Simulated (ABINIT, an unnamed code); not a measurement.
# Excitons of BeTe (F-43m): kernels and approximations, part 2 of 3

Aim: the absorption spectrum of BeTe (F-43m) with electron-hole interaction, and what each part of the kernel does.

ABINIT 10.8.3 and the unnamed code; PBE and many-body steps on it, plane waves. Known limits of the many-body steps: not at the basis limit; no spin-orbit coupling; bindings not settled in the k mesh.

So far. Step 5 (Beyond Tamm-Dancoff): The lowest state lies at 4.130 eV, 0.273 eV under the direct gap. Step 6 (Dielectric constant by perturbation theory): The field response gives a mean ε∞ of 7.42, which the model screening below takes as its input.

**7. Model screening**

This step: ABINIT 10.8.3; Bethe-Salpeter equation on PBE with a scissors shift, plane waves, norm-conserving pseudopotentials.

The input, run.abi:

```
acell 3*1.0 Angstrom
rprim 
  -0.000000000000 2.831458787600 2.831458787600
  2.831458787600 0.000000000000 2.831458787600
  2.831458787600 2.831458787600 0.000000000000
ntypat 2
znucl 4 52
natom 2
typat 1 2
xred 
  0.000000000000 0.000000000000 0.000000000000
  0.750000000000 0.750000000000 0.750000000000
pp_dirpath "pseudos"
pseudos "Be.upf, Te.upf"
ecut 49
ngkpt 6 6 6
nshiftk 1
shiftk 0 0 0
kptopt 1
chksymbreak 0
istwfk *1
occopt 1
irdwfk 1
optdriver 99
bs_calctype 1
mbpt_sciss 0.759 eV
bs_loband 12
nband 17
bs_exchange_term 1
bs_coulomb_term 21
bs_coupling 0
bs_algorithm 2
bs_freq_mesh 0 10 0.1 eV
zcut 0.15 eV
ecuteps 4
ecutwfn 24.5
inclvkb 2
mdf_epsinf 7.42
irdden 1
bs_haydock_niter 300
bs_haydock_tol -0.02 0
indata_prefix "in"
outdata_prefix "out"
tmpdata_prefix "tmp"
```

Command:

```console
$ OMP_NUM_THREADS=1 mpirun -n 8 abinit run.abi > log
```

Numbers of over 12 decimals in the logs are rounded to 6 here.

What it wrote:

```text
.Version 10.8.3 of ABINIT. v10.8.2 released Aug 2026.

 Symmetries : space group F-4 3 m (#216); Bravais cF (face-center cubic)
[... echo of the input left out ...]
== DATASET  1 ==================================================================
-   mpi_nproc: 8, omp_nthreads: 1 (-1 if OMP is not activated)

--- !DatasetInfo
iteration_state: {dtset: 1, }
dimensions: {natom: 2, nkpt: 16, mband: 17, nsppol: 1, nspinor: 1, nspden: 1, mpw: 1807, }
cutoff_energies: {ecut:  24.5, pawecutdg:  -1.0, }
electrons: {nelect:   2.80000000E+01, charge:   0.00000000E+00, occopt:   1.00000000E+00, tsmear:   1.00000000E-02, }

 Exciton: Calculation of dielectric properties by solving the Bethe-Salpeter equation
 in frequency domain and reciprocal space on a transitions basis set.
 Based on a program developed by L. Reining, V. Olevano, F. Sottile,
 S. Albrecht, and G. Onida. Incorporated in ABINIT by M. Giantomassi.

.Using double precision arithmetic ; gwpc =  8

[... cell and pseudopotentials left out ...]
--------------------------------------------------------------------------------

 ==== K-mesh for the wavefunctions ====
 Number of points in the irreducible wedge :    16
[... list of points left out ...]
 Together with 24 symmetry operations and time-reversal symmetry
 yields   216 points in the full Brillouin Zone.

 ==== Q-mesh for the screening function ====
 Number of points in the irreducible wedge :    16
[... list of points left out ...]
 Together with 24 symmetry operations and time-reversal symmetry
 yields   216 points in the full Brillouin Zone.

 vcoul_init : cutoff-mode = AUXILIARY_FUNCTION
 q-points for optical limit:   1
     1)      0.000010    0.000020    0.000030
 setmesh: FFT mesh size selected  =    24x   24x   24
[...]
q = (  0.000000  0.983328  0.000000) [r.l.u.]
 q = (  0.000000  0.000000  0.983328) [r.l.u.]
 q = (  0.000000  0.851587  0.851587) [r.l.u.]
 q = (  0.851587  0.000000  0.851587) [r.l.u.]
 q = (  0.851587  0.851587  0.000000) [r.l.u.]
 Number of electrons calculated from density =   27.9509; Expected =   28.0000
 average of density, n =  0.091230
 r_s =    1.3780
 omega_plasma =   29.1357 [eV]

. Writing resonant excitonic Hamiltonian on file out_BSR; file size=   0.03 [Gb].
 Writing KS-RPA macroscopic dielectric function without local fields to file: out_RPA_NLF_MDF
 Writing GW-RPA macroscopic dielectric function without local fields to file: out_GW_NLF_MDF
 >>> Haydock algorithm converged twice within haydock_tol=  -2.00E-02 after less than 100 iterations.
 >>> Haydock algorithm converged twice within haydock_tol=  -2.00E-02 after less than 100 iterations.
 >>> Haydock algorithm converged twice within haydock_tol=  -2.00E-02 after less than 100 iterations.
 >>> Haydock algorithm converged twice within haydock_tol=  -2.00E-02 after less than 100 iterations.
 >>> Haydock algorithm converged twice within haydock_tol=  -2.00E-02 after 100 iterations.
 >>> Haydock algorithm converged twice within haydock_tol=  -2.00E-02 after less than 100 iterations.
 Writing EXC Macroscopic dielectric function to file: out_EXC_MDF

 Macroscopic dielectric function:
 omega [eV] <KS_RPA_nlf>  <GW_RPA_nlf>  <BSE>
   0.0000   7.8544   0.0000   6.9479   0.0000   7.4359   0.0000
   0.1000   7.8573   0.0087   6.9498   0.0055   7.4383   0.0072
   0.2000   7.8659   0.0175   6.9553   0.0111   7.4455   0.0145
[...]
0.8000   8.0450   0.0741   7.0684   0.0463   7.5932   0.0609
   0.9000   8.0977   0.0848   7.1013   0.0527   7.6365   0.0695

== END DATASET(S) ==============================================================
================================================================================

 -outvars: echo values of variables after computation  --------
           etotal      0.0000000000E+00
            nband          17
             nkpt          16
          spgroup         216
 [... the other variables as echoed above ...]

 Calculation completed.
```

This step gave:

| Property | Result |
| --- | --- |
| direct gap of the transition levels | 4.403 eV |
| transitions in the window | 1944 |
| Coulomb term of one mesh cell | 0.2576 eV |

The ε₂ has structure finer than the step of the table below, so its rows give means over 0.5 eV, whole bins alone (the curve runs from 0 to 10 eV). Peaks (eV: height): BSE 4.50: 19.8, 5.30: 29.9, 7.80: 8.73; no electron-hole interaction 5.70: 36.5, 7.90: 10.2; Kohn-Sham, no shift 4.90: 37.4, 7.20: 10.2.

Mean over the three Cartesian directions of q; broadening 0.15 eV; transition window only. Limits: finite bands, cutoff and mesh; no spin-orbit coupling; exciton not shown settled in the k mesh. Table of ε₂ by photon energy; means over each step:

```tsv
photon energy (eV)	BSE	no electron-hole interaction	Kohn-Sham, no shift
0.5	0.0371	0.0283	0.0449
1.0	0.0793	0.0597	0.0968
1.5	0.133	0.0983	0.166
2.0	0.212	0.151	0.274
2.5	0.345	0.230	0.476
3.0	0.618	0.368	1.01
3.5	1.45	0.669	4.53
4.0	8.16	1.83	12.8
4.5	17.6	9.07	18.5
5.0	20.8	14.0	26.1
5.5	19.7	27.3	9.40
6.0	7.31	15.0	6.12
6.5	4.85	8.30	6.10
7.0	4.54	5.66	9.03
7.5	7.14	7.00	6.48
8.0	6.61	8.94	3.33
8.5	3.65	4.63	1.17
9.0	1.70	2.03	0.798
9.5	1.08	0.896	0.683
```

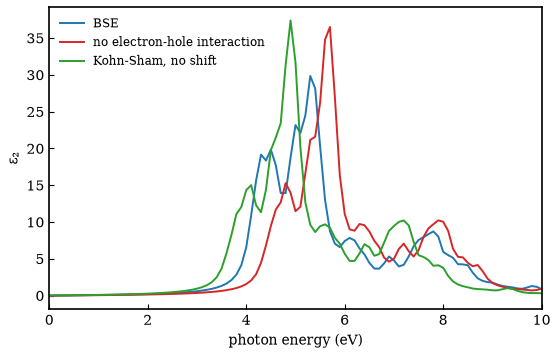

ε₂ against photon energy.

**8. Empty states on the mesh, 6×6×6 mesh, 28 bands**

This step: DFT, PBE, plane waves, norm-conserving pseudopotentials.

The input, run.abi:

```
acell 3*1.0 Angstrom
rprim 
  -0.000000000000 2.831458787600 2.831458787600
  2.831458787600 0.000000000000 2.831458787600
  2.831458787600 2.831458787600 0.000000000000
ntypat 2
znucl 4 52
natom 2
typat 1 2
xred 
  0.000000000000 0.000000000000 0.000000000000
  0.750000000000 0.750000000000 0.750000000000
pp_dirpath "pseudos"
pseudos "Be.upf, Te.upf"
ecut 49
ngkpt 6 6 6
nshiftk 1
shiftk 0.11 0.21 0.31
kptopt 3
chksymbreak 0
iscf -2
irdden 1
istwfk *1
nband 28
nbdbuf 4
tolwfr 1e-09
nstep 60
prtvol 0
indata_prefix "in"
outdata_prefix "out"
tmpdata_prefix "tmp"
```

What it wrote:

```text
.Version 10.8.3 of ABINIT. v10.8.2 released Aug 2026.

 Symmetries : space group F-4 3 m (#216); Bravais cF (face-center cubic)
[... echo of the input left out ...]
== DATASET  1 ==================================================================
-   mpi_nproc: 8, omp_nthreads: 1 (-1 if OMP is not activated)

--- !DatasetInfo
iteration_state: {dtset: 1, }
dimensions: {natom: 2, nkpt: 216, mband: 28, nsppol: 1, nspinor: 1, nspden: 1, mpw: 5042, }
cutoff_energies: {ecut:  49.0, pawecutdg:  -1.0, }
[...]
-1.12409   -1.12409   -0.24138    0.19929    0.20310    0.20491    0.33861    0.34177
   0.34292    0.34946    0.51309    0.57211    0.58526    0.62201    0.62385    0.63781
   0.76759    1.04667    1.05290    1.06294
 prteigrs : prtvol=0 or 1, do not print more k-points.

== END DATASET(S) ==============================================================
================================================================================

 -outvars: echo values of variables after computation  --------
            nband          28
             nkpt         216
          spgroup         216
 [... the other variables as echoed above ...]

 Calculation completed.
```

Numbers from this step:

* gap: 2.088 eV
* k of the valence top: 0.0183, 0.035, 0.0517
* k of the conduction bottom: 0.0183, -0.465, -0.4483
* least direct gap: 3.638 eV
* k points computed: 216
* lowest point of the top converged band, above the valence top: 11.78 eV

On this mesh the gap is 2.088 eV.

**9. Shifted k mesh (6×6×6)**

This step: Bethe-Salpeter equation on PBE with a scissors shift, plane waves, norm-conserving pseudopotentials.

Changes to run.abi since step 8:

```diff
@@ -20,10 +20,23 @@
 chksymbreak 0
-iscf -2
+istwfk *1
+occopt 1
+irdwfk 1
+optdriver 99
+bs_calctype 1
+mbpt_sciss 0.759 eV
+bs_loband 12
+nband 18
+bs_exchange_term 1
+bs_coulomb_term 21
+bs_coupling 0
+bs_algorithm 2
+bs_freq_mesh 0 10 0.1 eV
+zcut 0.15 eV
+ecuteps 3
+ecutwfn 24.5
+inclvkb 2
+mdf_epsinf 7.42
 irdden 1
-istwfk *1
-nband 28
-nbdbuf 4
-tolwfr 1e-09
-nstep 60
-prtvol 0
+bs_haydock_niter 300
+bs_haydock_tol -0.02 0
 indata_prefix "in"
```

What it wrote:

```text
.Version 10.8.3 of ABINIT. v10.8.2 released Aug 2026.

 Symmetries : space group F-4 3 m (#216); Bravais cF (face-center cubic)
[... echo of the input left out ...]
== DATASET  1 ==================================================================
-   mpi_nproc: 8, omp_nthreads: 1 (-1 if OMP is not activated)

--- !DatasetInfo
iteration_state: {dtset: 1, }
dimensions: {natom: 2, nkpt: 216, mband: 18, nsppol: 1, nspinor: 1, nspden: 1, mpw: 1807, }
cutoff_energies: {ecut:  24.5, pawecutdg:  -1.0, }
electrons: {nelect:   2.80000000E+01, charge:   0.00000000E+00, occopt:   1.00000000E+00, tsmear:   1.00000000E-02, }

 Exciton: Calculation of dielectric properties by solving the Bethe-Salpeter equation
 in frequency domain and reciprocal space on a transitions basis set.
 Based on a program developed by L. Reining, V. Olevano, F. Sottile,
 S. Albrecht, and G. Onida. Incorporated in ABINIT by M. Giantomassi.

.Using double precision arithmetic ; gwpc =  8

[... cell and pseudopotentials left out ...]
--------------------------------------------------------------------------------

 ==== K-mesh for the wavefunctions ====
 Number of points in the irreducible wedge :   216
[... list of points left out ...]
 Together with 24 symmetry operations and time-reversal symmetry
 yields   216 points in the full Brillouin Zone.

 ==== Q-mesh for the screening function ====
 Number of points in the irreducible wedge :    16
[... list of points left out ...]
 Together with 24 symmetry operations and time-reversal symmetry
 yields   216 points in the full Brillouin Zone.

 vcoul_init : cutoff-mode = AUXILIARY_FUNCTION
 q-points for optical limit:   1
     1)      0.000010    0.000020    0.000030
 setmesh: FFT mesh size selected  =    24x   24x   24
[...]
q = (  0.983328  0.000000  0.000000) [r.l.u.]
 q = (  0.000000  0.983328  0.000000) [r.l.u.]
 q = (  0.000000  0.000000  0.983328) [r.l.u.]
 q = (  0.000000  0.851587  0.851587) [r.l.u.]
 q = (  0.851587  0.000000  0.851587) [r.l.u.]
 q = (  0.851587  0.851587  0.000000) [r.l.u.]
 Number of electrons calculated from density =   27.9509; Expected =   28.0000
 average of density, n =  0.091230
 r_s =    1.3780
 omega_plasma =   29.1356 [eV]

. Writing resonant excitonic Hamiltonian on file out_BSR; file size=   0.05 [Gb].
 Writing KS-RPA macroscopic dielectric function without local fields to file: out_RPA_NLF_MDF
 Writing GW-RPA macroscopic dielectric function without local fields to file: out_GW_NLF_MDF
 >>> Haydock algorithm converged twice within haydock_tol=  -2.00E-02 after 144 iterations.
 >>> Haydock algorithm converged twice within haydock_tol=  -2.00E-02 after 141 iterations.
 >>> Haydock algorithm converged twice within haydock_tol=  -2.00E-02 after 141 iterations.
 >>> Haydock algorithm converged twice within haydock_tol=  -2.00E-02 after 147 iterations.
 >>> Haydock algorithm converged twice within haydock_tol=  -2.00E-02 after 143 iterations.
 >>> Haydock algorithm converged twice within haydock_tol=  -2.00E-02 after 138 iterations.
 Writing EXC Macroscopic dielectric function to file: out_EXC_MDF

 Macroscopic dielectric function:
 omega [eV] <KS_RPA_nlf>  <GW_RPA_nlf>  <BSE>
   0.0000   7.8464   0.0000   6.9627   0.0000   7.6376   0.0000
   0.1000   7.8492   0.0082   6.9644   0.0053   7.6401   0.0074
   0.2000   7.8574   0.0165   6.9697   0.0106   7.6475   0.0149
[...]
0.8000   8.0268   0.0700   7.0778   0.0442   7.7995   0.0626
   0.9000   8.0765   0.0800   7.1092   0.0503   7.8440   0.0715

== END DATASET(S) ==============================================================
================================================================================

 -outvars: echo values of variables after computation  --------
           etotal      0.0000000000E+00
            nband          18
             nkpt         216
          spgroup         216
 [... the other variables as echoed above ...]

 Calculation completed.
```

Numbers from this step:

```yaml
direct_gap_of_the_transition_levels: 4.397 eV
transitions_in_the_window: 2592
coulomb_term_of_one_mesh_cell: 0.2576 eV
```

Mean over the three Cartesian directions of q; broadening 0.15 eV; transition window only. Limits: finite bands, cutoff and mesh; no spin-orbit coupling; exciton not shown settled in the k mesh. ε₂ against photon energy; read off at these points:

```tsv
photon energy (eV)	BSE	no electron-hole interaction	Kohn-Sham, no shift
0.00	0	0	0
0.50	0.0377	0.0268	0.0419
1.00	0.0803	0.0563	0.0900
1.50	0.135	0.0923	0.153
2.00	0.213	0.140	0.248
2.50	0.341	0.211	0.416
3.00	0.593	0.330	0.808
3.50	1.26	0.570	2.64
4.00	5.33	1.27	11.6
4.50	21.2	6.92	16.0
4.60	22.8	8.87	17.6
5.00	22.0	14.6	30.0
5.30	26.9	16.6	14.1
5.50	19.5	21.7	10.8
5.70	10.2	29.8	11.0
6.00	7.78	16.6	9.16
6.50	6.60	11	8.36
7.00	5.96	8.38	6.62
7.50	4.95	8.02	5.48
8.00	4.30	5.97	3.83
8.50	3.13	4.10	2.16
9.00	2.02	2.82	1.33
9.50	1.28	1.71	1.01
10.00	0.989	1.03	0.993
```

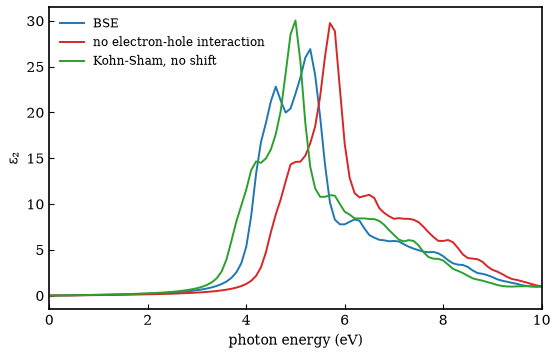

ε₂ against photon energy.

**10. Empty states on the mesh, 8×8×8 mesh, 28 bands**

This step: DFT, PBE, plane waves, norm-conserving pseudopotentials.

The input, run.abi:

```
acell 3*1.0 Angstrom
rprim 
  -0.000000000000 2.831458787600 2.831458787600
  2.831458787600 0.000000000000 2.831458787600
  2.831458787600 2.831458787600 0.000000000000
ntypat 2
znucl 4 52
natom 2
typat 1 2
xred 
  0.000000000000 0.000000000000 0.000000000000
  0.750000000000 0.750000000000 0.750000000000
pp_dirpath "pseudos"
pseudos "Be.upf, Te.upf"
ecut 49
ngkpt 8 8 8
nshiftk 1
shiftk 0.11 0.21 0.31
kptopt 3
chksymbreak 0
iscf -2
irdden 1
istwfk *1
nband 28
nbdbuf 4
tolwfr 1e-09
nstep 60
prtvol 0
indata_prefix "in"
outdata_prefix "out"
tmpdata_prefix "tmp"
```

What it wrote:

```text
.Version 10.8.3 of ABINIT. v10.8.2 released Aug 2026.

 Symmetries : space group F-4 3 m (#216); Bravais cF (face-center cubic)
[... echo of the input left out ...]
== DATASET  1 ==================================================================
-   mpi_nproc: 8, omp_nthreads: 1 (-1 if OMP is not activated)

--- !DatasetInfo
iteration_state: {dtset: 1, }
dimensions: {natom: 2, nkpt: 512, mband: 28, nsppol: 1, nspinor: 1, nspden: 1, mpw: 5050, }
cutoff_energies: {ecut:  49.0, pawecutdg:  -1.0, }
[...]
-1.12409   -1.12409   -0.24168    0.20209    0.20431    0.20534    0.33895    0.34098
   0.34167    0.34640    0.51212    0.57783    0.58653    0.62125    0.62238    0.63153
   0.76511    1.05184    1.05592    1.06649
 prteigrs : prtvol=0 or 1, do not print more k-points.

== END DATASET(S) ==============================================================
================================================================================

 -outvars: echo values of variables after computation  --------
            nband          28
             nkpt         512
          spgroup         216
 [... the other variables as echoed above ...]

 Calculation completed.
```

Numbers from this step:

* gap: 2.062 eV
* k of the valence top: 0.0138, 0.0263, 0.0388
* k of the conduction bottom: 0.0138, -0.4737, -0.4612
* least direct gap: 3.636 eV
* k points computed: 512
* lowest point of the top converged band, above the valence top: 11.60 eV

On this mesh the gap is 2.062 eV.

**11. Denser, shifted k mesh (8×8×8)**

This step: Bethe-Salpeter equation on PBE with a scissors shift, plane waves, norm-conserving pseudopotentials.

Changes to run.abi since step 10:

```diff
@@ -20,10 +20,23 @@
 chksymbreak 0
-iscf -2
+istwfk *1
+occopt 1
+irdwfk 1
+optdriver 99
+bs_calctype 1
+mbpt_sciss 0.759 eV
+bs_loband 12
+nband 18
+bs_exchange_term 1
+bs_coulomb_term 21
+bs_coupling 0
+bs_algorithm 2
+bs_freq_mesh 0 10 0.1 eV
+zcut 0.15 eV
+ecuteps 3
+ecutwfn 24.5
+inclvkb 2
+mdf_epsinf 7.42
 irdden 1
-istwfk *1
-nband 28
-nbdbuf 4
-tolwfr 1e-09
-nstep 60
-prtvol 0
+bs_haydock_niter 300
+bs_haydock_tol -0.02 0
 indata_prefix "in"
```

What it wrote:

```text
.Version 10.8.3 of ABINIT. v10.8.2 released Aug 2026.

 Symmetries : space group F-4 3 m (#216); Bravais cF (face-center cubic)
[... echo of the input left out ...]
== DATASET  1 ==================================================================
-   mpi_nproc: 8, omp_nthreads: 1 (-1 if OMP is not activated)

--- !DatasetInfo
iteration_state: {dtset: 1, }
dimensions: {natom: 2, nkpt: 512, mband: 18, nsppol: 1, nspinor: 1, nspden: 1, mpw: 1807, }
cutoff_energies: {ecut:  24.5, pawecutdg:  -1.0, }
[...]
0.1000   7.6666   0.0078   6.8145   0.0051   7.4589   0.0070
   0.2000   7.6744   0.0157   6.8195   0.0101   7.4659   0.0141
[...]
0.8000   7.8350   0.0663   6.9226   0.0422   7.6096   0.0591
   0.9000   7.8821   0.0758   6.9525   0.0480   7.6516   0.0675

== END DATASET(S) ==============================================================
================================================================================

 -outvars: echo values of variables after computation  --------
           etotal      0.0000000000E+00
            nband          18
             nkpt         512
          spgroup         216
 [... the other variables as echoed above ...]

 Calculation completed.
```

This step gave:

- direct gap of the transition levels: 4.394 eV
- transitions in the window: 6144
- Coulomb term of one mesh cell: 0.1932 eV

[end of part 2 of 3]

[Paths, hosts, dates, memory and timing lines, banners, echoed tables and standing remarks are left out of the program output.]

[Logs are printed without paths, hosts, clocks, repeated set-up lines and the standing remarks that a program may print on its own settings, such as how far it seeks lower states.]

[Runs of the session that timed out or met a known fault of the program may be left out.]

[Hosts, paths, dates, database ids (printed as entryN), source tags and the programs' standing remarks are cut or masked in the printed files.]

[G0W0 gaps are taken among the corrected bands and points alone; a level outside them can change the order at an edge.]

[Where the unnamed code stands beside ABINIT at settings called matched, ABINIT's density can come from a denser mesh and the files from another edition; pairs whose starting gaps differed by over 0.03 eV were left out, so agreement reads better than it is.]
